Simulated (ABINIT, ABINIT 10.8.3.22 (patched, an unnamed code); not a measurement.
## How the form of the self-energy moves the gap of LiH (Fm-3m)

Aim: compare treatments of exchange, screening and correlation for the gap of LiH (Fm-3m).

Program: ABINIT 10.8.3.22 (patched build). Level of theory: PBE and many-body steps on it, plane waves. Results are calculated unless marked as measured.

The database entry behind the starting cell differs from later determinations by our own check (the deuteride, about 0.2 % short), so it need not match the best structure at ambient conditions.

## (1) The starting structure

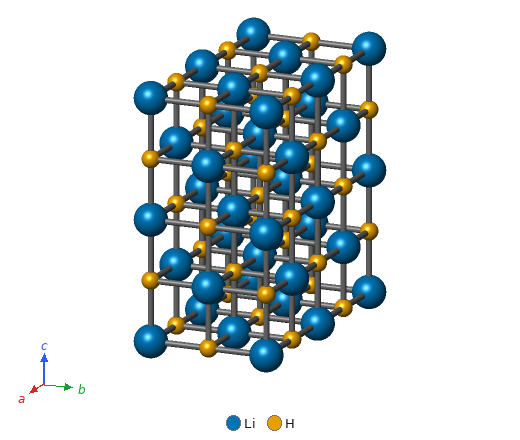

Start, viewed slightly off an axis; lithium blue, hydrogen orange. 2×1×2 cells are drawn. This picture shows the conventional cell, with its axes. Some periodic images of atoms are drawn too.

The cell and positions come from the Crystallography Open Database and are kept as given unless a step says otherwise.

## (2) Empty states on the mesh, 6×6×6 mesh, 120 bands

This step: ABINIT 10.8.3.22 (patched build); DFT, PBE, plane waves, norm-conserving pseudopotentials.

The sums over transitions need many empty states on a uniform mesh; this step solves for them.

Contents of run.abi:

```
acell 3*1.0 Angstrom
rprim 
  -0.000000000000 2.036750000000 2.036750000000
  2.036750000000 -0.000000000000 2.036750000000
  2.036750000000 2.036750000000 -0.000000000000
ntypat 2
znucl 3 1
natom 2
typat 1 2
xred 
  0.000000000000 0.000000000000 0.000000000000
  0.500000000000 0.500000000000 0.500000000000
pp_dirpath "pseudos"
pseudos "Li.upf, H.upf"
ecut 33
ngkpt 6 6 6
nshiftk 1
shiftk 0 0 0
kptopt 1
chksymbreak 0
iscf -2
irdden 1
istwfk *1
nband 120
nbdbuf 10
tolwfr 1e-09
nstep 60
prtvol 0
indata_prefix "in"
outdata_prefix "out"
tmpdata_prefix "tmp"
```

Started as:

```sh
$ abinit run.abi > log
```

Numbers of over 12 decimals in the logs are rounded to 6 here.

Output:

```text
.Version 10.8.3.22 of ABINIT. v10.8.2 released Aug 2026.

 Symmetries : space group Fm -3 m (#225); Bravais cF (face-center cubic)
[... echo of the input left out ...]
== DATASET  1 ==================================================================
-   mpi_nproc: 1, omp_nthreads: -1 (-1 if OMP is not activated)

--- !DatasetInfo
iteration_state: {dtset: 1, }
dimensions: {natom: 2, nkpt: 16, mband: 120, nsppol: 1, nspinor: 1, nspden: 1, mpw: 1056, }
cutoff_energies: {ecut:  33.0, pawecutdg:  -1.0, }
[...]
6.41402    6.41402    6.41402    6.42799    6.42799    6.44372    6.44372    6.44372
   6.45425    7.31056    7.52815    7.52833    7.53046    7.62600    7.62881    7.65710
 prteigrs : prtvol=0 or 1, do not print more k-points.

== END DATASET(S) ==============================================================
================================================================================

 -outvars: echo values of variables after computation  --------
            nband         120
             nkpt          16
          spgroup         225
 [... the other variables as echoed above ...]

 Calculation completed.
```

Run time: 36 s. Hardware: 1 MPI rank of Intel Xeon Platinum 8375C at 2.90GHz (Ice Lake), shared host; peak memory 0.08 GiB.

This step gave:

```
gap                                                           : 3.022 eV
k of the valence top                                          : 0.5, 0.5, 0
k of the conduction bottom                                    : 0.5, 0.5, 0
least direct gap                                              : 3.022 eV
k points computed                                             : 16
lowest point of the top converged band, above the valence top : 175.6906 eV
```

On this mesh the gap is 3.022 eV.

The density comes from a self-consistent run that is not shown.

## (3) Screening, 6×6×6 mesh, 46 bands, screening to 141.5 eV

The RPA dielectric matrix is built and inverted for each q.

This step: RPA screening on PBE, plane waves, norm-conserving pseudopotentials.

run.abi: that of step 2 with these lines changed.

```diff
@@ -20,10 +20,11 @@
 chksymbreak 0
-iscf -2
-irdden 1
 istwfk *1
-nband 120
-nbdbuf 10
-tolwfr 1e-09
-nstep 60
-prtvol 0
+occopt 1
+irdwfk 1
+optdriver 3
+nband 46
+ecuteps 5.2
+inclvkb 2
+awtr 1
+symchi 1
 indata_prefix "in"
```

Started as:

```sh
$ abinit run.abi > log
```

Output:

```text
.Version 10.8.3.22 of ABINIT. v10.8.2 released Aug 2026.

 Symmetries : space group Fm -3 m (#225); Bravais cF (face-center cubic)
[... echo of the input left out ...]
== DATASET  1 ==================================================================
-   mpi_nproc: 1, omp_nthreads: -1 (-1 if OMP is not activated)

--- !DatasetInfo
iteration_state: {dtset: 1, }
dimensions: {natom: 2, nkpt: 16, mband: 46, nsppol: 1, nspinor: 1, nspden: 1, mpw: 1056, }
cutoff_energies: {ecut:  33.0, pawecutdg:  -1.0, }
electrons: {nelect:   4.00000000E+00, charge:   0.00000000E+00, occopt:   1.00000000E+00, tsmear:   1.00000000E-02, }

 SCREENING: Calculation of the susceptibility and dielectric matrices

 Based on a program developped by R.W. Godby, V. Olevano, G. Onida, and L. Reining.
 Incorporated in ABINIT by V. Olevano, G.-M. Rignanese, and M. Torrent.
.Using double precision arithmetic ; gwpc =  8

[... cell and pseudopotentials left out ...]
--------------------------------------------------------------------------------

 ==== K-mesh for the wavefunctions ====
 Number of points in the irreducible wedge :    16
[... list of points left out ...]
 Together with 48 symmetry operations and time-reversal symmetry
 yields   216 points in the full Brillouin Zone.

 ==== Q-mesh for the screening function ====
 Number of points in the irreducible wedge :    16
[... list of points left out ...]
 Together with 48 symmetry operations and time-reversal symmetry
 yields   216 points in the full Brillouin Zone.

 setmesh: FFT mesh size selected  =    20x   20x   20
          total number of points  =         8000

 vcoul_init : cutoff-mode = AUXILIARY_FUNCTION
 q-points for optical limit:   1
     1)      0.000010    0.000020    0.000030

- screening: taking advantage of time-reversal symmetry
- Maximum band index for partially occupied states nbvw = 2
- Remaining bands to be divided among processors   nbcw = 44
- Number of bands treated by each node ~44

 Number of electrons calculated from density =    4.0000; Expected =    4.0000
 average of density, n =  0.035077
 r_s =    1.8951
 omega_plasma =   18.0662 [eV]

 calculating chi0 at frequencies [eV] :
  1    0.000000E+00    0.000000E+00
  2    0.000000E+00    1.806615E+01

--------------------------------------------------------------------------------
  q-point number  1        q = ( 0.000000, 0.000000, 0.000000) [r.l.u.]
--------------------------------------------------------------------------------
[... chi0 elements left out ...]
 For q-point:  0.000010 0.000020 0.000030
  dielectric constant =   4.1837
  dielectric constant without local fields =   4.5871

  Average fulfillment of the sum rule on Im[epsilon] for q-point    1 :     80.79  [%]
[... wings left out ...]
  q-point number  2        q = ( 0.166667, 0.000000, 0.000000) [r.l.u.]
--------------------------------------------------------------------------------
[... chi0 elements left out ...]
  Average fulfillment of the sum rule on Im[epsilon] for q-point    2 :     92.13  [%]

 [... 14 further q-points ...]
```

It took 10 s on 1 MPI rank; peak memory 0.16 GiB.

Numbers from this step:

| Property | Result |
| --- | --- |
| ε∞ with local fields, on this mesh, along the program's q direction | 4.184 |
| the same without local fields | 4.587 |
| plasma frequency | 18.07 eV |
| plane waves in the screening matrix | 59 |

Local fields lower ε∞ by 9 %.

## (4) G0W0, Godby-Needs plasmon pole

The self-energy is evaluated for the states that the input lists, and the levels follow from it, in one-shot runs by the linearised quasiparticle equation.

This step: G0W0 on PBE, plane waves, norm-conserving pseudopotentials.

run.abi: that of step 3 with these lines changed.

```diff
@@ -23,8 +23,17 @@
 irdwfk 1
-optdriver 3
+optdriver 4
 nband 46
+gwcalctyp 0
+ecutsigx 33
+symsigma 1
+nkptgw 2
+kptgw 
+  0.5000000000 0.5000000000 0.0000000000
+  0.0000000000 0.0000000000 0.0000000000
+bdgw 
+  1 5
+  1 6
 ecuteps 5.2
-inclvkb 2
-awtr 1
-symchi 1
+irdscr 1
+ppmodel 1
 indata_prefix "in"
```

Started as:

```sh
$ abinit run.abi > log
```

Output:

```text
.Version 10.8.3.22 of ABINIT. v10.8.2 released Aug 2026.

 Symmetries : space group Fm -3 m (#225); Bravais cF (face-center cubic)
[... echo of the input left out ...]
== DATASET  1 ==================================================================
-   mpi_nproc: 1, omp_nthreads: -1 (-1 if OMP is not activated)

--- !DatasetInfo
iteration_state: {dtset: 1, }
dimensions: {natom: 2, nkpt: 16, mband: 46, nsppol: 1, nspinor: 1, nspden: 1, mpw: 1056, }
cutoff_energies: {ecut:  33.0, pawecutdg:  -1.0, }
electrons: {nelect:   4.00000000E+00, charge:   0.00000000E+00, occopt:   1.00000000E+00, tsmear:   1.00000000E-02, }

 SIGMA: Calculation of the GW corrections

 Based on a program developped by R.W. Godby, V. Olevano, G. Onida, and L. Reining.
 Incorporated in ABINIT by V. Olevano, G.-M. Rignanese, and M. Torrent.
.Using double precision arithmetic ; gwpc =  8

[... cell and pseudopotentials left out ...]
--------------------------------------------------------------------------------

 ==== K-mesh for the wavefunctions ====
 Number of points in the irreducible wedge :    16
[... list of points left out ...]
 Together with 48 symmetry operations and time-reversal symmetry
 yields   216 points in the full Brillouin Zone.

 ==== Q-mesh for screening function ====
 Number of points in the irreducible wedge :    16
[... list of points left out ...]
 Together with 48 symmetry operations and time-reversal symmetry
 yields   216 points in the full Brillouin Zone.

 vcoul_init : cutoff-mode = AUXILIARY_FUNCTION
 q-points for optical limit:   1
     1)      0.000010    0.000020    0.000030
 setmesh: FFT mesh size selected  =    30x   30x   30
          total number of points  =        27000

 Number of electrons calculated from density =    4.0000; Expected =    4.0000
 average of density, n =  0.035077
 r_s =    1.8951
 omega_plasma =   18.0662 [eV]

 === KS Band Gaps ===
  >>>> For spin  1
   Minimum direct gap =   3.0221 [eV], located at k-point      :   0.5000  0.5000  0.0000
   Fundamental gap    =   3.0221 [eV], Top of valence bands at :   0.5000  0.5000  0.0000
                                       Bottom of conduction at :   0.5000  0.5000  0.0000
 SIGMA fundamental parameters:
 PLASMON POLE MODEL  1
 number of plane-waves for SigmaX                 1037
 number of plane-waves for SigmaC and W             59
 number of plane-waves for wavefunctions          1037
 number of bands                                    46
 number of independent spin polarizations            1
 number of spinorial components                      1
 number of k-points in IBZ                          16
 number of q-points in IBZ                          16
 number of symmetry operations                      48
 number of k-points in BZ                          216
 number of q-points in BZ                          216
 number of frequencies for dSigma/dE                 9
 frequency step for dSigma/dE [eV]                0.25
 number of omega for Sigma on real axis              0
 max omega for Sigma on real axis  [eV]           0.00
 zcut for avoiding poles [eV]                     0.10

 EPSILON^-1 parameters (SCR file):
 dimension of the eps^-1 matrix on file             59
 dimension of the eps^-1 matrix used                59
 number of plane-waves for wavefunctions          1037
 number of bands                                    46
 number of q-points in IBZ                          16
 number of frequencies                               2
 number of real frequencies                          1
 number of imag frequencies                          1

 matrix elements of self-energy operator (all in [eV])

 Perturbative Calculation

--- !SelfEnergy_ee
iteration_state: {dtset: 1, }
kpoint     : [   0.500,    0.500,    0.000, ]
spin       : 1
KS_gap     :    3.022
QP_gap     :    4.848
Delta_QP_KS:    1.826
data: !SigmaeeData |
     Band     E0 <VxcDFT>   SigX SigC(E0)      Z dSigC/dE  Sig(E)    E-E0       E
        1 -44.599 -25.708 -39.768   5.171   0.786  -0.272 -32.698  -6.990 -51.588
        2  -0.348 -11.307 -14.604   1.635   0.771  -0.296 -12.589  -1.282  -1.630
        3   2.674  -7.646  -3.654  -3.320   0.810  -0.235  -7.102   0.545   3.219
        4  10.239  -8.235  -2.665  -4.483   0.778  -0.285  -7.389   0.846  11.085
        5  10.239  -8.235  -2.665  -4.483   0.778  -0.285  -7.389   0.846  11.085

--- !SelfEnergy_ee
iteration_state: {dtset: 1, }
kpoint     : [   0.000,    0.000,    0.000, ]
spin       : 1
KS_gap     :   20.729
QP_gap     :   22.942
Delta_QP_KS:    2.213
data: !SigmaeeData |
     Band     E0 <VxcDFT>   SigX SigC(E0)      Z dSigC/dE  Sig(E)    E-E0       E
        1 -44.649 -25.626 -39.706   5.175   0.778  -0.285 -32.558  -6.933 -51.582
        2  -5.602  -9.916 -15.613   3.467   0.713  -0.403 -11.505  -1.589  -7.191
        3  15.128 -11.719  -4.658  -6.119   0.663  -0.509 -11.095   0.624  15.752
        4  17.057  -8.963  -2.437  -5.381   0.699  -0.431  -8.163   0.800  17.857
        5  17.057  -8.963  -2.437  -5.381   0.699  -0.431  -8.163   0.800  17.857
        6  17.057  -8.963  -2.437  -5.381   0.699  -0.431  -8.163   0.800  17.857

== END DATASET(S) ==============================================================
================================================================================

 -outvars: echo values of variables after computation  --------
           etotal      0.0000000000E+00
            nband          46
             nkpt          16
          spgroup         225
 [... the other variables as echoed above ...]

 Calculation completed.
```

It took 3.7 s on 1 MPI rank; peak memory 0.17 GiB.

Numbers from this step:

| Item | Value |
| --- | --- |
| G0W0 gap on the points computed | 4.849 eV |
| starting gap on the mesh | 3.022 eV |
| k of the valence top | 0.5, 0.5, 0 |
| k of the conduction bottom | 0.5, 0.5, 0 |
| Z at the valence top | 0.771 |
| Z at the conduction bottom | 0.81 |
| least direct G0W0 gap on the computed points | 4.849 eV |

The gap on the mesh goes from 3.02 eV to 4.85 eV, a correction of +1.83 eV.

## (5) G0W0, Hybertsen-Louie plasmon pole

run.abi: that of step 4 with these lines changed.

```diff
@@ -37,3 +37,3 @@
 irdscr 1
-ppmodel 1
+ppmodel 2
 indata_prefix "in"
```

Started as:

```sh
$ abinit run.abi > log
```

Output:

```text
.Version 10.8.3.22 of ABINIT. v10.8.2 released Aug 2026.

 Symmetries : space group Fm -3 m (#225); Bravais cF (face-center cubic)
[... echo of the input left out ...]
== DATASET  1 ==================================================================
-   mpi_nproc: 1, omp_nthreads: -1 (-1 if OMP is not activated)

--- !DatasetInfo
iteration_state: {dtset: 1, }
dimensions: {natom: 2, nkpt: 16, mband: 46, nsppol: 1, nspinor: 1, nspden: 1, mpw: 1056, }
cutoff_energies: {ecut:  33.0, pawecutdg:  -1.0, }
electrons: {nelect:   4.00000000E+00, charge:   0.00000000E+00, occopt:   1.00000000E+00, tsmear:   1.00000000E-02, }

 SIGMA: Calculation of the GW corrections

 Based on a program developped by R.W. Godby, V. Olevano, G. Onida, and L. Reining.
 Incorporated in ABINIT by V. Olevano, G.-M. Rignanese, and M. Torrent.
.Using double precision arithmetic ; gwpc =  8

[... cell and pseudopotentials left out ...]
--------------------------------------------------------------------------------

 ==== K-mesh for the wavefunctions ====
 Number of points in the irreducible wedge :    16
[... list of points left out ...]
 Together with 48 symmetry operations and time-reversal symmetry
 yields   216 points in the full Brillouin Zone.

 ==== Q-mesh for screening function ====
 Number of points in the irreducible wedge :    16
[... list of points left out ...]
 Together with 48 symmetry operations and time-reversal symmetry
 yields   216 points in the full Brillouin Zone.

 vcoul_init : cutoff-mode = AUXILIARY_FUNCTION
 q-points for optical limit:   1
     1)      0.000010    0.000020    0.000030
 setmesh: FFT mesh size selected  =    30x   30x   30
          total number of points  =        27000

 Number of electrons calculated from density =    4.0000; Expected =    4.0000
[...]
number of omega for Sigma on real axis              0
 max omega for Sigma on real axis  [eV]           0.00
 zcut for avoiding poles [eV]                     0.10

 EPSILON^-1 parameters (SCR file):
 dimension of the eps^-1 matrix on file             59
 dimension of the eps^-1 matrix used                59
 number of plane-waves for wavefunctions          1037
 number of bands                                    46
 number of q-points in IBZ                          16
 number of frequencies                               2
 number of real frequencies                          1
 number of imag frequencies                          1

 matrix elements of self-energy operator (all in [eV])

 Perturbative Calculation

--- !SelfEnergy_ee
iteration_state: {dtset: 1, }
kpoint     : [   0.500,    0.500,    0.000, ]
spin       : 1
KS_gap     :    3.022
QP_gap     :    4.773
Delta_QP_KS:    1.751
data: !SigmaeeData |
     Band     E0 <VxcDFT>   SigX SigC(E0)      Z dSigC/dE  Sig(E)    E-E0       E
        1 -44.599 -25.708 -39.768   6.327   0.788  -0.270 -31.799  -6.091 -50.689
        2  -0.348 -11.307 -14.604   1.423   0.838  -0.193 -12.877  -1.570  -1.918
        3   2.674  -7.646  -3.654  -3.779   0.851  -0.175  -7.465   0.182   2.856
[...]
--- !SelfEnergy_ee
iteration_state: {dtset: 1, }
kpoint     : [   0.000,    0.000,    0.000, ]
spin       : 1
KS_gap     :   20.729
QP_gap     :   24.112
Delta_QP_KS:    3.383
data: !SigmaeeData |
     Band     E0 <VxcDFT>   SigX SigC(E0)      Z dSigC/dE  Sig(E)    E-E0       E
[...]
5  17.057  -8.963  -2.437  -5.491   0.815  -0.227  -8.120   0.843  17.900
        6  17.057  -8.963  -2.437  -5.491   0.815  -0.227  -8.120   0.843  17.900

== END DATASET(S) ==============================================================
================================================================================

 -outvars: echo values of variables after computation  --------
           etotal      0.0000000000E+00
            nband          46
             nkpt          16
          spgroup         225
 [... the other variables as echoed above ...]

 Calculation completed.
```

It took 3.7 s on 1 MPI rank; peak memory 0.17 GiB.

Numbers from this step:

```yaml
g0w0_gap_on_the_points_computed: 4.774 eV
starting_gap_on_the_mesh: 3.022 eV
k_of_the_valence_top: 0.5, 0.5, 0
k_of_the_conduction_bottom: 0.5, 0.5, 0
z_at_the_valence_top: 0.838
z_at_the_conduction_bottom: 0.851
least_direct_g0w0_gap_on_the_computed_points: 4.774 eV
```

Against G0W0 in ABINIT (6×6×6 mesh, 46 bands, screening to 141.5 eV, Godby-Needs plasmon pole), the gap moves by −0.075 eV.

## (6) G0W0, Engel-Farid plasmon pole

run.abi: that of step 5 with these lines changed.

```diff
@@ -37,3 +37,3 @@
 irdscr 1
-ppmodel 2
+ppmodel 4
 indata_prefix "in"
```

Started as:

```sh
$ abinit run.abi > log
```

Output:

```text
.Version 10.8.3.22 of ABINIT. v10.8.2 released Aug 2026.

 Symmetries : space group Fm -3 m (#225); Bravais cF (face-center cubic)
[... echo of the input left out ...]
== DATASET  1 ==================================================================
-   mpi_nproc: 1, omp_nthreads: -1 (-1 if OMP is not activated)

--- !DatasetInfo
iteration_state: {dtset: 1, }
dimensions: {natom: 2, nkpt: 16, mband: 46, nsppol: 1, nspinor: 1, nspden: 1, mpw: 1056, }
cutoff_energies: {ecut:  33.0, pawecutdg:  -1.0, }
[...]
Band     E0 <VxcDFT>   SigX SigC(E0)      Z dSigC/dE  Sig(E)    E-E0       E
[...]
5  17.057  -8.963  -2.437  -5.310   0.762  -0.312  -8.036   0.927  17.984
        6  17.057  -8.963  -2.437  -5.310   0.762  -0.312  -8.036   0.927  17.984

== END DATASET(S) ==============================================================
================================================================================

 -outvars: echo values of variables after computation  --------
           etotal      0.0000000000E+00
            nband          46
             nkpt          16
          spgroup         225
 [... the other variables as echoed above ...]

 Calculation completed.
```

Run time: 2.6 s. Hardware: 1 MPI rank; peak memory 0.17 GiB.

Numbers from this step:

| Item | Value |
| --- | --- |
| G0W0 gap on the points computed | 4.869 eV |
| starting gap on the mesh | 3.022 eV |
| k of the valence top | 0.5, 0.5, 0 |
| k of the conduction bottom | 0.5, 0.5, 0 |
| least direct G0W0 gap on the computed points | 4.869 eV |

Against G0W0 in ABINIT (6×6×6 mesh, 46 bands, screening to 141.5 eV, Godby-Needs plasmon pole), the gap moves by +0.020 eV.

(Continued in part 2 of 2.)

[Paths, hosts, dates, memory and timing lines, banners, echoed tables and standing remarks are left out of the program output.]

[Logs are printed without paths, hosts, clocks, repeated set-up lines and the standing remarks that a program may print on its own settings, such as how far it seeks lower states.]

[Runs of the session that timed out or met a known fault of the program may be left out.]

[Hosts, paths, dates, database ids (printed as entryN), source tags and the programs' standing remarks are cut or masked in the printed files.]

[G0W0 gaps are taken among the corrected bands and points alone; a level outside them can change the order at an edge.]

[Where the unnamed code stands beside ABINIT at settings called matched, ABINIT's density can come from a denser mesh and the files from another edition; pairs whose starting gaps differed by over 0.03 eV were left out, so agreement reads better than it is.]
